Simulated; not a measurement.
# Magnetic order in a calculation of Gd₂Mo₂C₃

Gd₂Mo₂C₃, monoclinic, space group C2/m (No. 12). Collinear spins, LDA+U. Arrows show the moments; their direction in space is only a way to draw them. Other atoms are drawn small. Thin lines mark a cell that repeats in the calculation.

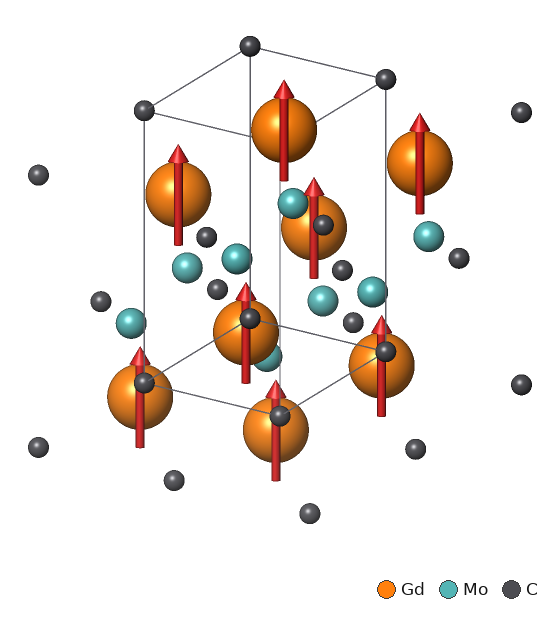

The Gd atoms carry 6.93 μB each, as the program attributes them to the atoms. All Gd moments point the same way: the order is ferromagnetic. Whether this order is the lowest in energy takes runs of other orders to tell.

Measured cost: 62 s on 4 threads of Intel Xeon Platinum 8559C (Emerald Rapids), shared host (SCF, LDA+U, spin-polarised, Gd2Mo2C3, 7 atoms, k-mesh 14×14×8, cutoff 420 eV).
